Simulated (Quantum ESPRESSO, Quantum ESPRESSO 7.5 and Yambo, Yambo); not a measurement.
# Excitons of LiBr (Fm-3m): kernels and approximations

Wanted: excitons and ε₂ of LiBr (Fm-3m), with cost.

Calculated with Quantum ESPRESSO 7.5 and Yambo 5.3.0; PBE and many-body steps on it, plane waves.

### Step 1. Starting point

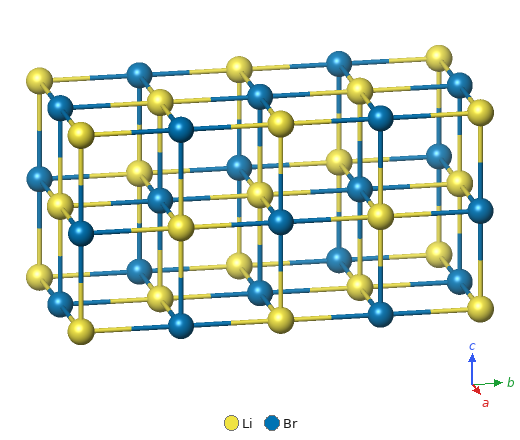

The starting structure, seen slightly off an axis (lithium yellow, bromine blue). 1×2×1 cells are drawn. This picture shows the conventional cell, with its axes. Some periodic images of atoms are drawn too.

The cell and positions come from the Crystallography Open Database and are kept as given unless a step says otherwise.

### Step 2. Empty states on the mesh, 4×4×4 mesh, 104 bands

This step: Quantum ESPRESSO 7.5; DFT, PBE, plane waves, norm-conserving pseudopotentials.

The sums over transitions need many empty states on a uniform mesh; this step solves for them.

File pw.in:

```
&control
  calculation = 'nscf'
  prefix = 'x'
  outdir = 'o'
  pseudo_dir = 'pseudo'
/
&system
  ibrav = 0
  nat = 2
  ntyp = 2
  ecutwfc = 76.0
  nbnd = 104
  force_symmorphic = .true.
/
&electrons
  conv_thr = 1e-9
  electron_maxstep = 80
  diago_full_acc = .true.
  diago_thr_init = 5e-6
/
ATOMIC_SPECIES
  Li 6.94 Li.upf
  Br 79.904 Br.upf
CELL_PARAMETERS angstrom
  0.0000000000 2.7506500000 2.7506500000
  2.7506500000 0.0000000000 2.7506500000
  2.7506500000 2.7506500000 0.0000000000
ATOMIC_POSITIONS crystal
  Li 0.0000000000 0.0000000000 0.0000000000
  Br 0.5000000000 0.5000000000 0.5000000000
K_POINTS automatic
  4 4 4 0 0 0
```

On the command line:

```bash
$ OMP_NUM_THREADS=1 mpirun -n 8 pw.x -nk 4 -in pw.in > pw.out
```

Output:

```text
Program PWSCF v.7.5 starts

     This program is part of the open-source Quantum ESPRESSO suite
     for quantum simulation of materials; please cite
         "P. Giannozzi et al., J. Phys.:Condens. Matter 21 395502 (2009);
         "P. Giannozzi et al., J. Phys.:Condens. Matter 29 465901 (2017);
         "P. Giannozzi et al., J. Chem. Phys. 152 154105 (2020);
     in publications or presentations arising from this work. More details at

     Atomic positions and unit cell read from directory:
     o/x.save/

     Message from routine setup:
[...]
k =-0.3536-0.3536 0.3536 (  3142 PWs)   bands (ev):

[...]
88.8228  88.8228  89.3939  90.5695  91.6243  91.6243  91.7401  92.5490
    95.0319  95.0319  95.0492  95.0492  97.6191  97.7844  97.8386  97.8386

          k = 0.3536 0.0000 0.0000 (  3122 PWs)   bands (ev):

     [... further k-points ...]

     highest occupied, lowest unoccupied level (ev):     3.6882    8.6263

     XML data file, pseudopotentials, collected wavefunctions

=------------------------------------------------------------------------------=
   JOB DONE.
=------------------------------------------------------------------------------=
```

Wall time 2.8 s (8 MPI ranks of AMD EPYC 9B14 (Zen 4), shared host); peak memory 0.52 GiB.

Numbers from this step:

```yaml
gap: 4.938 eV
k_of_the_valence_top: 0, 0, 0
k_of_the_conduction_bottom: 0, 0, 0
least_direct_gap: 4.938 eV
k_points_computed: 8
lowest_point_of_the_top_converged_band_above_the_valence_top: 91.8392 eV
```

On this mesh the gap is 4.938 eV.

The density comes from a self-consistent run that is not shown.

### Step 3. Conversion and set-up

This step: Yambo 5.3.0; conversion and set-up on PBE, plane waves, norm-conserving pseudopotentials.

The states are converted to the many-body program's format and the q mesh is built.

On the command line:

```bash
$ (cd o/x.save; p2y > p2y.log; mv SAVE ../..); yambo > setup.log
```

Output:

```text
 Yambo, version 5.3.0

 [02] CORE Variables Setup
 =========================

  [02.01] Unit cells
  ==================

  Cell kind             :  FCC
  Atoms in the cell     :  Li  Br
  number of Li atoms    :  1
  number of Br atoms    :  1

  List of atomic masses
  Mass of Li    :  6.940000
  Mass of Br    :  79.90400

  List of atomic coordinates    : [cc]
  Li1       :  0.000000  0.000000  0.000000  order 1
  Br1       :  5.197975  5.197975  5.197975  order 2

  Alat factors          :  5.197975  5.197975  5.197975 [a.u.]
  Direct lattice volume :  280.8876 [a.u.]
[...]
==========================================

 IBZ Q-points                                      :   8
 BZ  Q-points                                      :   64

 K/Q-points units:
 rlu = crystal or reduced units; cc = cartesian coordinates; iku = interal k-units

 Q [1]          [rlu]:  0.000000  0.000000  0.000000
 Q [2]          [rlu]: -0.97745E-17 -0.97745E-17  0.25000
 Q [3]          [rlu]:  0.19549E-16  0.19549E-16 -0.50000
[...]
Q [7]          [rlu]:  0.25816E-17 -0.50000     -0.50000
 Q [8]          [rlu]:  0.250000 -0.500000 -0.250000

  [03.01] X indexes
  =================

   [03.01.01] Sigma indexes
   ========================

 [06] Game Over & Game summary
```

### Step 4. Screening and self-energy, 4×4×4 mesh, 104 bands, screening to 163.3 eV

Now the one-shot GW correction: screening in the RPA, then the self-energy of the levels asked for.

This step: G0W0 on PBE, plane waves, norm-conserving pseudopotentials.

File gw1.in:

```
HF_and_locXC
gw0
dyson
ppa
em1d
rim_cut
RandQpts= 1000000
RandGvec= 1 RL
EXXRLvcs= 76 Ry
VXCRLvcs= 304 Ry
Chimod= "HARTREE"
% BndsRnXp
 1 | 104 |
%
NGsBlkXp= 12 Ry
% LongDrXp
 1 | 1 | 1 |
%
% GbndRnge
 1 | 104 |
%
DysSolver= "n"
ExtendOut
PPAPntXp= 27.21138 eV
% QPkrange
 1 | 1 | 9 | 12 |
%
```

On the command line:

```bash
$ OMP_NUM_THREADS=1 mpirun -n 8 yambo -F gw1.in -J gw1 -C gw1 > gw1.log
```

Output:

```text
 Yambo, version 5.3.0

 [02] CORE Variables Setup
 =========================

  [... cell, symmetries and grids as in the set-up ...]

  [02.05] Energies & Occupations
  ==============================

  [X] === General ===
  [X] Electronic Temperature                        :  0.000000  0.000000 [eV K]
  [X] Bosonic    Temperature                        :  0.000000  0.000000 [eV K]
  [X] Finite Temperature mode                       : no
  [X] El. density                                   :  0.48050E+24 [cm-3]
[...]
Sx RL components                                 :   3215

   QP @ state[ 1 ] K range                          :  1  1
   QP @ state[ 1 ] b range                          :   9  12
   GF energies kind                                 : Perdew, Burke & Ernzerhof(X)+Perdew, Burke & Ernzerhof(C)
   GF WF`s kind                                     : Perdew, Burke & Ernzerhof(X)+Perdew, Burke & Ernzerhof(C)
   Xs energies kind                                 : Perdew, Burke & Ernzerhof(X)+Perdew, Burke & Ernzerhof(C)
   Xs WF`s kind                                     : Perdew, Burke & Ernzerhof(X)+Perdew, Burke & Ernzerhof(C)

 [11] Game Over & Game summary
```

This step gave:

```
G0W0 gap on the points computed              : 7.834 eV
starting gap on the mesh                     : 4.938 eV
k of the valence top                         : 0, 0, 0
k of the conduction bottom                   : 0, 0, 0
least direct G0W0 gap on the computed points : 7.834 eV
```

The gap on the mesh goes from 4.94 eV to 7.83 eV, a correction of +2.90 eV.

The gap opens by 2.896 eV; the next steps shift the empty bands rigidly by 2.896 eV.

### Step 5. Empty states on the mesh, 4×4×4 mesh, 19 bands

This step: Quantum ESPRESSO 7.5; DFT, PBE, plane waves, norm-conserving pseudopotentials.

pw.in, as its differences from that of step 2:

```diff
@@ -11,3 +11,3 @@
   ecutwfc = 76.0
-  nbnd = 104
+  nbnd = 19
   force_symmorphic = .true.
```

On the command line:

```bash
$ OMP_NUM_THREADS=1 mpirun -n 8 pw.x -nk 4 -in pw.in > pw.out
```

Output:

```text
[banner, memory and clock lines left out]
Program PWSCF v.7.5 starts

     Atomic positions and unit cell read from directory:
     o/x.save/

     Message from routine setup:
     using ibrav=0 with symmetry is DISCOURAGED, use correct ibrav instead

     bravais-lattice index     =            0
     lattice parameter (alat)  =       7.3510  a.u.
     unit-cell volume          =     280.8876 (a.u.)^3
     number of atoms/cell      =            2
     number of atomic types    =            2
     number of electrons       =        20.00
[...]
-55.1748 -55.1748 -55.1720 -55.1720 -55.1720 -40.6642  -9.5235   2.0167
     3.5501   3.5501   9.6593  12.8955  12.8955  13.4294  16.0628  16.0628
    16.6885  21.5052  21.5052

          k =-0.3536-0.3536 0.3536 (  3142 PWs)   bands (ev):

   -55.1748 -55.1748 -55.1720 -55.1720 -55.1720 -40.6637  -9.2768   0.8146
     3.4271   3.4271   9.3185  11.8046  11.8046  15.4406  17.7481  19.4925
    19.4925  20.2976  21.3641

          k = 0.3536 0.0000 0.0000 (  3122 PWs)   bands (ev):

     [... further k-points ...]

     highest occupied, lowest unoccupied level (ev):     3.6882    8.6263

     XML data file, pseudopotentials, collected wavefunctions
```

It took 1.2 s on 8 MPI ranks; peak memory 0.05 GiB.

Numbers from this step:

| Item | Value |
| --- | --- |
| gap | 4.938 eV |
| k of the valence top | 0, 0, 0 |
| k of the conduction bottom | 0, 0, 0 |
| least direct gap | 4.938 eV |
| k points computed | 8 |
| lowest point of the top converged band, above the valence top | 13.24 eV |

On this mesh the gap is 4.938 eV.

### Step 6. Conversion and set-up

This step: Yambo 5.3.0; conversion and set-up on PBE, plane waves, norm-conserving pseudopotentials.

On the command line:

```bash
$ (cd o/x.save; p2y > p2y.log; mv SAVE ../..); yambo > setup.log
```

Output:

```text
 Yambo, version 5.3.0

 [02] CORE Variables Setup
 =========================

  [02.01] Unit cells
  ==================

  Cell kind             :  FCC
  Atoms in the cell     :  Li  Br
  number of Li atoms    :  1
  number of Br atoms    :  1

  List of atomic masses
  Mass of Li    :  6.940000
  Mass of Br    :  79.90400

  List of atomic coordinates    : [cc]
  Li1       :  0.000000  0.000000  0.000000  order 1
  Br1       :  5.197975  5.197975  5.197975  order 2

  Alat factors          :  5.197975  5.197975  5.197975 [a.u.]
  Direct lattice volume :  280.8876 [a.u.]
[...]
==========================================

 IBZ Q-points                                      :   8
 BZ  Q-points                                      :   64

 K/Q-points units:
 rlu = crystal or reduced units; cc = cartesian coordinates; iku = interal k-units

 Q [1]          [rlu]:  0.000000  0.000000  0.000000
 Q [2]          [rlu]: -0.97745E-17 -0.97745E-17  0.25000
 Q [3]          [rlu]:  0.19549E-16  0.19549E-16 -0.50000
[...]
Q [7]          [rlu]:  0.25816E-17 -0.50000     -0.50000
 Q [8]          [rlu]:  0.250000 -0.500000 -0.250000

  [03.01] X indexes
  =================

   [03.01.01] Sigma indexes
   ========================

 [06] Game Over & Game summary
```

[end of part 1 of 4]

[Paths, hosts, dates, memory and timing lines, banners, echoed tables and standing remarks are left out of the program output.]

[Logs are printed without paths, hosts, clocks, repeated set-up lines and the standing remarks that a program may print on its own settings, such as how far it seeks lower states.]

[Runs of the session that timed out or met a known fault of the program may be left out.]

[Hosts, paths, dates, database ids (printed as entryN), source tags and the programs' standing remarks are cut or masked in the printed files.]
